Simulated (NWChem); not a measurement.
# SO2 (sulfur dioxide): M06-2X/def2-TZVPP

Aim: the vertical ionisation energy of SO2 (sulfur dioxide) at M06-2X/def2-TZVPP, from 2 runs. 

The results are computed with NWChem 7.3.0.

10 further runs of the same task are left out: 8 that didn't finish, 2 set aside as unsound or not needed. Runs told in other sessions of the task aren't counted.

**What was measured.**

NIST CCCBDB quotes, for the gas: vertical ionisation energy 12.5 eV; dipole moment 1.63 D.

How close the calculation comes is told below.

## 1. The system as given

SO2: 3 atoms, total charge 0, spin state singlet. SMILES: `O=S=O`. The shape is that of a PBE0-D4/def2-TZVP optimisation.

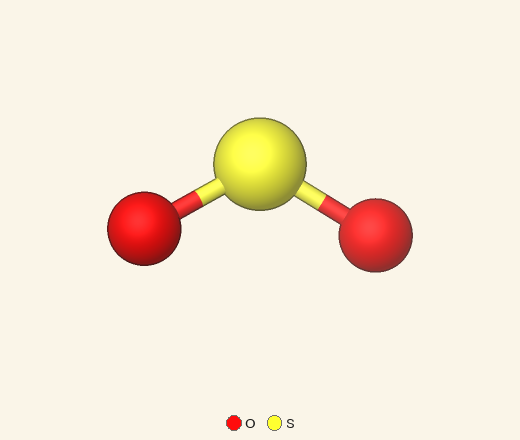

Viewed from a chosen angle; oxygen red, sulfur yellow.

## 2. Energy and gradient at M06-2X/def2-TZVPP

run.py reads:

```python
from ase import Atoms
from ase.calculators.nwchem import NWChem

mol = Atoms(['O', 'S', 'O'], positions=[
    [-0.974420, 0.645900, -0.459510],
    [0.269520, 0.357380, 0.186790],
    [0.704900, -1.003280, 0.272720],
])

calc = NWChem(
    label='o2s',
    theory='dft',
    memory='2200 mb',
    basis='def2-TZVPP',
    basispar='spherical bse',
    dft={'xc': 'm06-2x', 'mult': '1', 'grid': 'fine', 'convergence': 'energy 1e-08', 'iterations': '100', 'mulliken': None},
)
mol.calc = calc

forces = mol.get_forces()
e = mol.get_potential_energy()
print(f"E = {e:.6f} eV")
print("forces (eV/A):")
for s, f in zip(mol.symbols, forces):
    print(f"{s:2s} {f[0]:10.5f} {f[1]:10.5f} {f[2]:10.5f}")
print("dipole (e A):", mol.get_dipole_moment().round(4))
```

On the command line:

```sh
export ASE_NWCHEM_COMMAND="nwchem PREFIX.nwi > PREFIX.nwo"
python run.py
```

Output:

```text
E = -14928.893452 eV
forces (eV/A):
O     0.40994   -0.13282    0.20877
S    -0.23376   -0.30992   -0.16203
O    -0.17617    0.44274   -0.04679
dipole (e A): [0.2145 0.2844 0.1486]
```

The calculator wrote o2s.nwi:

```
title "o2s"

permanent_dir o2s

scratch_dir o2s

start o2s

geometry units angstrom nocenter noautosym noautoz
  O  -9.7441999999999995e-01 6.4590000000000003e-01 -4.5950999999999997e-01
  S  2.6951999999999998e-01 3.5737999999999998e-01 1.8679000000000001e-01
  O  7.0489999999999997e-01 -1.0032799999999999e+00 2.7272000000000002e-01
end

memory 2200 mb

basis spherical bse noprint
   * library def2-TZVPP
end

dft
  xc m06-2x
  mult 1
  grid fine
  convergence energy 1e-08
  iterations 100
  mulliken
end

task dft gradient
```

o2s.nwo, shortened:

```text
[...]
          Wavefunction type:  closed shell.
          No. of atoms     :     3
          No. of electrons :    32
[...]
          Charge           :     0
          Spin multiplicity:     1
[...]
          AO basis - number of functions:   104
[...]
              XC Information
              --------------
                       M06-2X Method XC Functional
                     Hartree-Fock (Exact) Exchange  0.540
                        M06-2X Exchange Functional  1.000
                      M06-2X Correlation Potential  1.000
[...]
 d= 0,ls=0.0,diis     1   -548.5039646907 -6.57D+02  1.09D-02  1.37D+00     4.2
[...]
 d= 0,ls=0.0,diis     8   -548.6267196685 -5.93D-09  8.10D-07  2.85D-08    26.7
         Total DFT energy =     -548.626719668475
      One electron energy =     -971.050811673298
           Coulomb energy =      356.860866201359
    Exchange-Corr. energy =      -42.830603881805
 Nuclear repulsion energy =      108.393829685268
[...]
      Total Density - Mulliken Population Analysis
     ---------------------------------------------
    Atom       Charge   Shell Charges
 -----------   ------   -------------------------------------------------------
    1 O    8     8.36   0.79  1.18  0.61  0.91  0.35  1.84  1.87  0.76  0.00  0.03  0.00
    2 S   16    15.29   2.01  0.47  1.49  1.12  0.79  4.18  1.67  0.87  1.60  0.34  0.01  0.26  0.41  0.07
    3 O    8     8.36   0.79  1.18  0.61  0.91  0.35  1.84  1.87  0.76  0.00  0.03  0.00
[...]
  wavefunction    = closed shell
                         DFT ENERGY GRADIENTS
    atom               coordinates                        gradient
                 x          y          z           x          y          z
   1 O      -1.841387   1.220574  -0.868348   -0.007972   0.002583  -0.004060
   2 S       0.509319   0.675350   0.352982    0.004546   0.006027   0.003151
   3 O       1.332068  -1.895924   0.515366    0.003426  -0.008610   0.000910
[...]
```

It took 41 s on 1 thread of AMD EPYC, shared host; peak memory 0.13 GiB.

## 3. The doublet cation: the energy at UM06-2X/def2-TZVPP

nw.nw reads:

```
start nw
memory 2200 mb
charge 1

geometry units bohr noautosym nocenter noautoz
 O  -1.84138693  1.22057410 -0.86834805
 S   0.50931899  0.67535032  0.35298194
 O   1.33206795 -1.89592443  0.51536611
end

basis "ao basis" spherical bse
 * library def2-TZVPP
end

dft
 xc m06-2x
 mult 2
 grid fine
 convergence energy 1e-08
 iterations 100
 mulliken
end

task dft
```

On the command line:

```sh
nwchem nw.nw > nw.out
```

Output, shortened:

```text
[...]
          Wavefunction type:  spin polarized.
          No. of atoms     :     3
          No. of electrons :    31
[...]
          Charge           :     1
          Spin multiplicity:     2
[...]
          AO basis - number of functions:   104
[...]
              XC Information
              --------------
                       M06-2X Method XC Functional
                     Hartree-Fock (Exact) Exchange  0.540
                        M06-2X Exchange Functional  1.000
                      M06-2X Correlation Potential  1.000
[...]
 d= 0,ls=0.0,diis     1   -548.0313569347 -6.56D+02  4.67D-03  6.32D-01     5.5
[...]
 d= 0,ls=0.0,diis    12   -548.1617905853 -1.78D-09  2.51D-07  6.40D-09    52.5
[...]
         Total DFT energy =     -548.161790585270
      One electron energy =     -960.100903503716
           Coulomb energy =      345.961403990182
    Exchange-Corr. energy =      -42.416112891230
 Nuclear repulsion energy =      108.393821819494
[...]
      Total Density - Mulliken Population Analysis
     ---------------------------------------------
    Atom       Charge   Shell Charges
 -----------   ------   -------------------------------------------------------
    1 O    8     8.05   0.80  1.18  0.64  0.96  0.31  1.78  1.80  0.55  0.00  0.04  0.00
    2 S   16    14.89   2.01  0.47  1.49  1.17  0.54  4.18  1.67  0.87  1.61  0.21  0.01  0.23  0.37  0.07
    3 O    8     8.05   0.80  1.18  0.64  0.96  0.31  1.78  1.80  0.55  0.00  0.04  0.00
[...]
      <S2> =      0.7621 (Exact =     0.7500)
[...]
```

Run time: 53 s. Hardware: 1 thread of AMD EPYC, shared host; peak memory 0.12 GiB.

## 4. Outcome

Level: M06-2X/def2-TZVPP.

| quantity | value |
| --- | --- |
| singlet SO2: total energy | -548.62672 Eh |
| singlet SO2: dipole moment | 1.85 D |
| singlet SO2: HOMO energy | -11.06 eV |
| singlet SO2: LUMO energy | -2.28 eV |
| singlet SO2: HOMO–LUMO gap | 8.78 eV |
| singlet SO2: largest force on an atom | 0.479 eV/Å |
| doublet cation: total energy | -548.16179 Eh |
| doublet cation: HOMO energy (highest over α and β) | -20.14 eV |
| doublet cation: LUMO energy (lowest over α and β) | -14.35 eV |
| doublet cation: ⟨S²⟩ | 0.762 |
| vertical ionisation energy (to the doublet cation) | 12.651 eV |

In words: Removing an electron at fixed nuclei costs 12.65 eV (1221 kJ/mol). The largest force (singlet SO2) is 0.48 eV/Å: the shape isn't a stationary point for this species at this level. −ε(HOMO) before ionisation, 11.06 eV, is 1.60 eV below this ionisation energy. The measured vertical value is 12.50 eV (NIST CCCBDB): this level is 0.15 eV (1.2 %) too high. At M06-2X/def2-TZVPP: The measured dipole moment is 1.63 D (NIST CCCBDB); the computed value is 0.22 D (14 %) too high.
